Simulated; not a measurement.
# The substitutional impurity Na_Sr in SrO (Fm-3m) at charge 0, part 2 of 2

Aim: the structure, spin and electronic states of Na_Sr in SrO (Fm-3m) with charge 0. The model is a cell of 54 host atoms with 1 Sr taken out and 1 Na put in.

Plane-wave PAW DFT, r2SCAN; relaxation and single points of a defect supercell.

So far: The starting structure; Relaxing the atoms, r2SCAN.

### Step 2. Relaxing the atoms, r2SCAN (continued)

Level of this step: plane-wave PAW DFT, r2SCAN; relaxation of all atoms of a defect supercell; PAW set soft_1.

Step by step:

```tsv
step	energy less that of the first step (eV)	largest force component (eV/Å)
1	0.0000	0.7126
2	0.3514	1.0230
3	-0.5814	0.1594
4	-0.6121	0.0277
5	-0.6125	0.0139
6	-0.6126	0.0057
7	-0.6126	0.0022
8	-0.6126	0.0011
```

Relaxation step 2 was tried and not accepted.

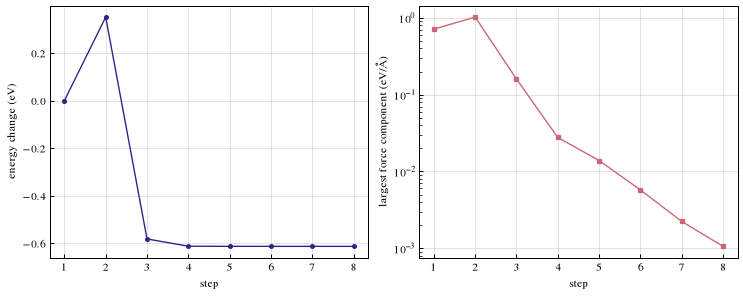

Energy and largest force along the relaxation.

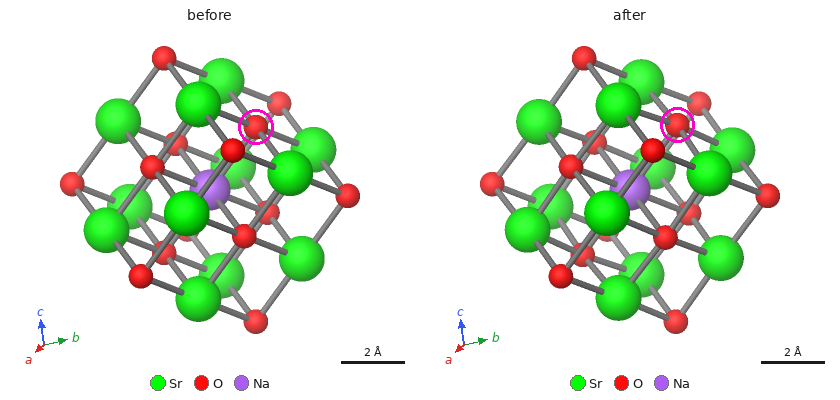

Before and after: the atoms that start within 5 Å of the centre. O36, which moves most, is ringed if it is among them.

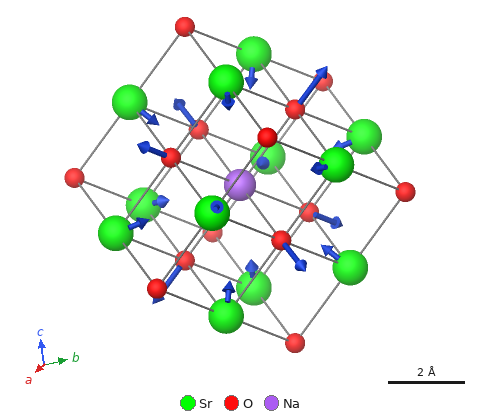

Displacements in the relaxation from the typed sites near the centre, exaggerated, the mean shift taken out; the longest in the cell stands for 0.08 Å.

The atoms that moved most (Å, from the sites as typed, ahead of the random displacement, the mean shift of all atoms taken out):

```tsv
atom	dx	dy	dz	length
O36	0.082	0.001	0.002	0.082
O46	-0.082	-0.001	-0.002	0.082
O52	0.002	0.001	0.082	0.082
O30	-0.002	-0.001	-0.081	0.081
O34	0.000	-0.067	0.000	0.067
O48	0.001	0.067	0.001	0.067
Sr39	0.028	-0.027	0.000	0.039
Sr23	0.000	-0.027	0.028	0.039
```

The largest force component ends at 0.0011 eV/Å, within the tolerance of 0.02 eV/Å. The energy fell by 0.61 eV, counted from the randomly displaced start.

Neighbours of Na27 at the end:

```tsv
atom	distance (Å)
O48	2.647
O34	2.647
O52	2.661
O30	2.662
O36	2.662
O46	2.662
Sr15	3.610
Sr31	3.610
Sr43	3.610
Sr11	3.610
Sr39	3.610
Sr23	3.610
Sr45	3.611
Sr29	3.611
Sr25	3.611
Sr9	3.611
```

### Step 3. Single point on the relaxed structure

The relaxed structure is kept and the sampling changed to a 2×2×2 shifted mesh. This run also reports how far each state near the gap is spread, and the spin density at the nuclei.

The sampling is now a 2×2×2 shifted mesh.

Contents of q0_M1.point/input.yaml:

```yaml
crystal:
  checkpoint: "../q0_M1.relax.run"
  host: checkpoint
basis:
  ecutwfc: 500
  xc_grid: 2
hamiltonian:
  xc: r2scan
  pseudopotentials: { kind: paw, paw: { folder: soft_1 } }
kpoints:
  mp_grid: { grid: [2, 2, 2], shift: [0.5, 0.5, 0.5] }
magnetization:
  spin_polarized: true
  initial_magnetization: 1
  spin_locking: { lock_magnetization: hard }
scf:
  occupations: { method: fermi_dirac, width: 0.01 }
  max_iter: 60
output:
  forces: true
  eigenvalues: true
  charged_corrections:
    epsilon: 3.86
    static_epsilon: 21.43
    defect_position: [0.5, 0.5, 0.5]
  eigenstates: { localisation: true }
  populations: true
  efg: {}
checkpoint:
  read: "../q0_M1.relax.run"
  write: "../q0_M1.point.run"
  compress: false
  write_wavefunctions: false
  write_every: 100000
```

Started as:

```sh
$ dft run input.yaml --threads 4 --pin off --max-ram 15073MiB --backend cpu --events-out ev --progress --plain --runs-dir out
```

Numbers of over 12 decimals in the logs are rounded to 6 here.

The log of the run:

```text
[...]
Warning: at least one further symmetry operation maps every atom of the structure, as the run holds it, onto an atom to within 3.78e-5 (fractional), and is not used: no operation is sought that the atoms, as the run holds them, miss by more than 2.00e-5, [...]
[...]
crystal.checkpoint: the structure is that of <dir>, a `relax` run, at its step 8: its result, under r2scan at a charge of 0 e; 54 atoms read, 0 with a starting moment; crystal.structure_sha256 for this input is
Sr: output.efg is read without spin–orbit coupling, which moves field gradients at and beside such atoms by some per cent and up to a factor of two; PAW files take it under magnetization.noncollinear and magnetization.spin_orbit
[...]
Crystal: 54 atoms, lattice volume = 927.516 Å³
Basis set: ecut = 500 eV, 23505 PW (Γ), exchange–correlation on 160×160×160 points (8 copies of the dense FFT grid, shifted against one another)
Bands: 270, of which v1, the nominal top of the filled ones, is band 216 counted from 1 (215 counted from 0)
Symmetry: 1 space group operations
[...]
k-points: 4 of 8 (time reversal used)
[...]
Stability of the state it starts from, as read at its close in the collinear treatment: not read, because the mixer in use, unlike msr1, does not test its closes by its own steps (another_mixer); its run was given moments
Starting moments: Σ|m| = 1 μB on 54 of 54 sites; this step starts from the density that it was given
[...]
SCF iter   1: F=—  HF=-109359.991486 eV  |F-HF|=—  |Δ(HF+E_count)|=         —  Δρ=1.98e-3 (↑2.54e-4 ↓1.98e-3)  dr2=1.64e-2  dr2_τ=2.28e-4  dr2_m=8.20e-3  M=1.000 μB ∫|m|=1.219 μB  β_m=1.20  ethr=3.42e-6  ⟨swp⟩=11.5  Hψ=19843  notcnv=0  defer=55
[...]
spin=Collinear: Kerker preconditioning applied to the charge; magnetization (m = ρ↑ − ρ↓) channel mixes plain (no charge-response kernel on spin).
SCF iter   2: F=—  HF=-109359.997235 eV  |F-HF|=—  |Δ(HF+E_count)|=   5.75e-3  Δρ=1.22e-3 (↑7.13e-4 ↓1.22e-3)  dr2=1.50e-2  dr2_τ=7.20e-5  dr2_m=6.32e-4  M=1.000 μB ∫|m|=1.220 μB  β_m=1.20  ethr=3.42e-6  ⟨swp⟩=3.0  Hψ=4048  notcnv=0  defer=292  κ⁻¹=1.0e0(r=1)
[...]
SCF iter  13: F=-109360.002040 eV  HF=-109360.002040 eV  |F-HF|=1.26e-8  |Δ(HF+E_count)|=   2.86e-8  Δρ=7.20e-7 (↑6.90e-7 ↓7.20e-7)  dr2=8.35e-9  dr2_τ=2.95e-10  dr2_m=1.85e-10  M=1.000 μB ∫|m|=1.217 μB  ethr=6.17e-12  ⟨swp⟩=3.0  Hψ=4552  notcnv=0
SCF 1 converged in 13 iterations: F = -109360.002040 eV  dr2 = 8.35e-9
[...]
this state was not tested for a lower state beside it, because the mixer in use, unlike msr1, does not test its closes by its own steps (another_mixer; see scf.mixing.algorithm and scf.lower_state_search)
SCF converged after 13 iterations
Magnetization: 1.0000 μB (216.0000 up, 215.0000 down)
Absolute magnetization: 1.2149 μB (∫|ρ↑−ρ↓|, with the PAW one-centre terms)
[...]
Per-site moments (μB) at R_I (Å): [(-0.000730514, 1.064092), (0.098549, 1.064695), (-0.000721439, 1.063971), [... 51 left out ...]
Free energy (F): -109360.002040 eV
[...]
Internal energy: -109359.995865 eV  (E = F + TS)
E sigma→0 (E₀):  -109359.998952 eV
Entropy (-TS):   -0.006174 eV (-0.114 meV/atom)
Fermi energy:    7.165192 (↑ 9.261937, ↓ 7.165021) eV
[...]
--- Forces (eV/Å), atoms counted from 1 ---
  atom   1  Sr     0.00675548     0.00034513     0.00692322
  atom   2  O     -0.00009872    -0.00011133     0.00009660
  [... 12 atoms left out ...]
  atom  15  Sr     0.01498207     0.00671098    -0.00004269
  [... 11 atoms left out ...]
  atom  27  Na     0.00009187    -0.00037938     0.00032674
  [... 2 atoms left out ...]
  atom  30  O      0.00803101     0.00422084     0.01728356
  atom  31  Sr     0.00010380     0.00658601     0.01444102
  [... 1 atom left out ...]
  atom  33  Sr     0.00538177    -0.00113116     0.00497545
  atom  34  O      0.00186073    -0.02920812     0.00152892
  [... 1 atom left out ...]
  atom  36  O     -0.01828927    -0.00471675    -0.00802647
  [... 9 atoms left out ...]
  atom  46  O      0.01824942     0.00447769     0.00798371
  [... 1 atom left out ...]
  atom  48  O     -0.00166899     0.02885206    -0.00150470
  [... 3 atoms left out ...]
  atom  52  O     -0.00773878    -0.00458078    -0.01757878
  [... 2 atoms left out ...]
  max |Σ_I F_I| component: 1.13e-2 eV/Å
--- PAW observables at the nuclei: V_zz in 10²¹ V/m², potentials from the cell's mean, atoms counted from 1 ---
  [... 28 lines on atoms farther from the defect left out ...]
  atom  15  Sr V_zz =    -0.623693   η = 0.5648   by run symmetry: allowed
            electrostatic potential = -5510.947932 V   contact ρ = 414135.834390 e/Å³   contact ρ_s (e/Å³): all electrons -0.085246, valence -0.082953
  [... 22 lines on atoms farther from the defect left out ...]
  atom  27  Na V_zz =    -0.069899   η = 0.1608   by run symmetry: allowed
[...]
atom  30  O  V_zz =    +1.803048   η = 0.3373   by run symmetry: allowed
[...]
atom  31  Sr V_zz =    -0.624995   η = 0.5467   by run symmetry: allowed
[...]
atom  33  Sr V_zz =    -0.547047   η = 0.6862   by run symmetry: allowed
[...]
atom  34  O  V_zz =    +1.652614   η = 0.3546   by run symmetry: allowed
[...]
atom  36  O  V_zz =    +1.803445   η = 0.3373   by run symmetry: allowed
[...]
atom  46  O  V_zz =    +1.806013   η = 0.3369   by run symmetry: allowed
[...]
atom  48  O  V_zz =    +1.651846   η = 0.3551   by run symmetry: allowed
[...]
atom  52  O  V_zz =    +1.799637   η = 0.3379   by run symmetry: allowed
[...]
--- Band table (eV; the first three rows and the last of 8) ---
[...]
[... further k-points left out ...]
--- Löwdin populations: 54 sites ---
  site symbol       q [e]    m [muB]
     0     Sr      8.3311    -0.0010
     1      O      7.3290     0.1030
  [... 12 atoms left out ...]
    14     Sr      8.3251    -0.0016
  [... 11 atoms left out ...]
    26     Na      8.3569    -0.0063
  [... 2 atoms left out ...]
    29      O      7.3282     0.0817
    30     Sr      8.3251    -0.0016
  [... 1 atom left out ...]
    32     Sr      8.3247    -0.0018
    33      O      7.3312     0.0753
  [... 1 atom left out ...]
    35      O      7.3282     0.0818
  [... 9 atoms left out ...]
    45      O      7.3282     0.0819
  [... 1 atom left out ...]
    47      O      7.3313     0.0752
  [... 3 atoms left out ...]
    51      O      7.3283     0.0817
  [... 2 atoms left out ...]
  spilling = 0.017548 (of n_electrons = 431.000000)
```

Wall time 4.8 min (4 threads of Arm Neoverse V2, shared host); peak memory 6.4 GiB; 17 min of CPU time.

Reading the cycles: dr2 is the Hartree energy of the density residual (eV), the measure of convergence; HF is the Harris–Foulkes estimate of the energy, which meets the free energy F at convergence.

Under r2SCAN at a 2×2×2 shifted mesh the largest force component on this structure is 0.03 eV/Å.

States next to the filling edge at the first k-point, on the run's own zero (eigenstates.tsv). The participation number counts the atoms that a state is spread over, of 54; bands count from 0.

```tsv
spin	band	energy (eV)	occupation	participation	largest share on	share
down	208	7.062	1.00	28.8	O36	0.05
down	209	7.071	1.00	25.2	O8	0.07
down	210	7.072	1.00	24.7	O6	0.06
down	211	7.104	1.00	24.8	O34	0.08
down	212	7.105	1.00	24.5	O2	0.06
down	213	7.116	0.99	21.9	O8	0.05
down	214	7.208	0.01	23.2	O34	0.08
down	215	7.212	0.01	22.0	O2	0.08
down	216	11.646	0.00	47.3	Sr1	0.03
down	217	11.653	0.00	46.8	Sr3	0.03
down	218	11.655	0.00	47.5	Sr11	0.03
up	210	7.019	1.00	26.5	O40	0.06
up	211	7.019	1.00	24.0	O8	0.07
up	212	7.021	1.00	24.7	O28	0.06
up	213	7.029	1.00	29.1	O42	0.04
up	214	7.115	1.00	26.7	O42	0.05
up	215	7.115	1.00	27.1	O24	0.05
up	216	11.647	0.00	47.3	Sr1	0.03
up	217	11.653	0.00	46.8	Sr13	0.03
up	218	11.655	0.00	47.5	Sr11	0.03
up	219	12.116	0.00	52.2	Na27	0.04
up	220	12.158	0.00	47.2	Sr13	0.03
```

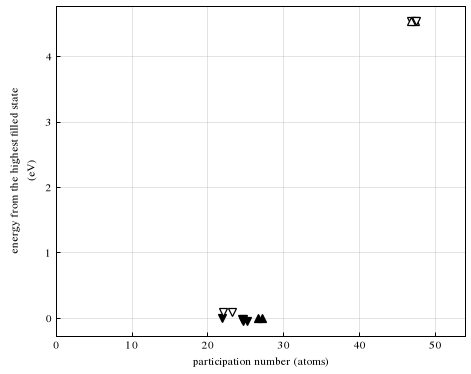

States next to the filling edge at the first k-point: energy against spread. Filled marks are occupied, open marks empty; triangles up and down are the spins.

Valence electrons by atom (Löwdin), nearest atoms first, with the excess over far atoms of the same element, which can also hold differences between inequivalent host sites (the log counts sites from 0):

```tsv
atom	distance from the centre (Å)	electrons	excess
Na27	0.00	8.357	-
O34	2.64	7.331	-0.023
O48	2.65	7.331	-0.023
O52	2.66	7.328	-0.026
O36	2.66	7.328	-0.026
O46	2.66	7.328	-0.026
O30	2.66	7.328	-0.026
Sr31	3.61	8.325	-0.005
```

The largest moments in the atoms' spheres: O2 0.10, O46 0.08, O36 0.08, O30 0.08, O52 0.08, O34 0.07 μB.

Isotropic hyperfine couplings from the contact spin densities (Fermi contact term with core polarisation, no dipolar part), the largest:

```tsv
atom	isotope	distance from the centre (Å)	contact spin density (e/Å³)	A (MHz)
Na27	23Na	0.00	-0.0494	-8.7
O2	17O	7.74	0.0886	-8.0
O46	17O	2.66	0.0668	-6.0
O36	17O	2.66	0.0667	-6.0
O30	17O	2.66	0.0667	-6.0
O52	17O	2.66	0.0666	-6.0
O48	17O	2.65	0.0611	-5.5
O34	17O	2.64	0.0611	-5.5
Sr17	87Sr	5.16	-0.116	3.3
Sr37	87Sr	5.16	-0.116	3.3
```

From the caveats of place-levels on the r2SCAN run of this state at a 2×2×2 shifted mesh, each cut to its opening words:

- charge 0 (1 μB): its alignment with the host at atomic sites is doubtful: the cell is too small to show whether the defect's potential has decayed: take a larger one
- charge 0 (1 μB): flagged: stability check not made

### Step 4. What came out

```json
{
 "charge": "0",
 "total moment": "1.00 μB, locked in the input",
 "energy gained in the first finished relaxation of this state as set up": "0.61 eV, from the randomly displaced start",
 "largest displacement from the ideal sites": "0.08 Å",
 "neighbours of Na27": "O 2.65, O 2.65, O 2.66, O 2.66, O 2.66, O 2.66 Å",
 "move of Na27 off its site": "0.00 Å",
 "states at the filling edge": "filled in part",
 "largest moment in an atom's sphere": "0.10 μB on O2"
}
```

What this shows: At charge 0 the cell relaxes by 0.61 eV from its start (a figure that depends in part on that start) in its first finished relaxation; after the last one (r2SCAN) atoms stand up to 0.08 Å from the ideal sites. place-levels (r2SCAN) holds charge 0 at 1 μB, and puts (+1/0) at 0.00 eV (with band filling) and (0/−1) at 0.05 eV above the valence top, with a gap of 3.80 eV. The energy fell by 0.613 eV from the randomly displaced start; against the sites as typed, O36 ends farthest off, by 0.08 Å, once the mean shift is taken out. Under r2SCAN at a 2×2×2 shifted mesh, some levels at the filling edge are filled in part, under a smearing of 0.01 eV. Under r2SCAN the spin or a carrier reads as spread out; as far as it is, those hyperfine couplings shrink as the cell grows and aren't those of a centre alone. Keep in mind: r2SCAN makes the gap too small and tends to spread out bound carriers.

[Logs are printed without paths, hosts, clocks, repeated set-up lines and the standing remarks that a program may print on its own settings, such as how far it seeks lower states.]

[Hosts, paths, dates, database ids (printed as entryN), source tags and the programs' standing remarks are cut or masked in the printed files.]

[A defect's name tells the site on which it was built; relaxed atoms can leave that site.]

[For some hosts the program warned that the k-mesh of the response run may be too coarse for force constants and the static dielectric constant; such warnings are not shown here.]
